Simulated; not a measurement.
# CrN: which moments are parallel?

CrN in the tetragonal space group P4/nmm. Collinear spins, PBEsol. Red arrows stand for moments up, blue ones for moments down; the arrows' direction in space is only a way to draw them. Other atoms are drawn small. Thin lines mark a cell that repeats in the calculation.

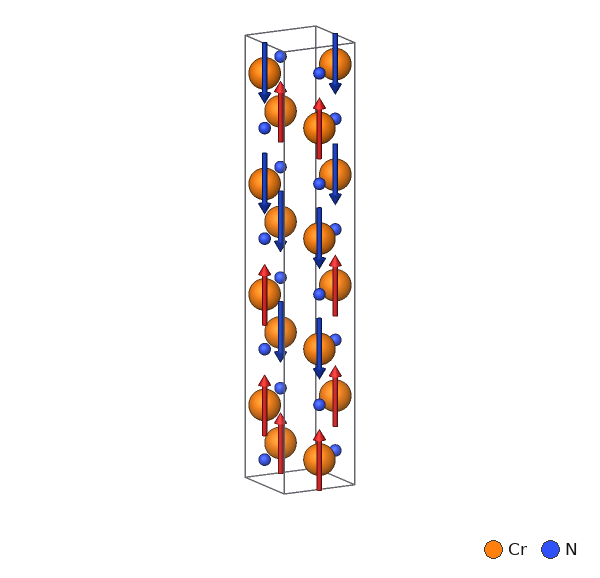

The Cr atoms carry 1.92 μB each, as the program attributes them to the atoms. Counted once each, as many moments point up as down, so the order is antiferromagnetic; the picture shows some atoms more than once. Whether this order is the lowest in energy takes runs of other orders to tell.

Run time: 21 s on 4 threads of Arm Neoverse V1, shared host (SCF, PBEsol, spin-polarised, CrN, 16 atoms, k-mesh 8×8×2, cutoff 420 eV).
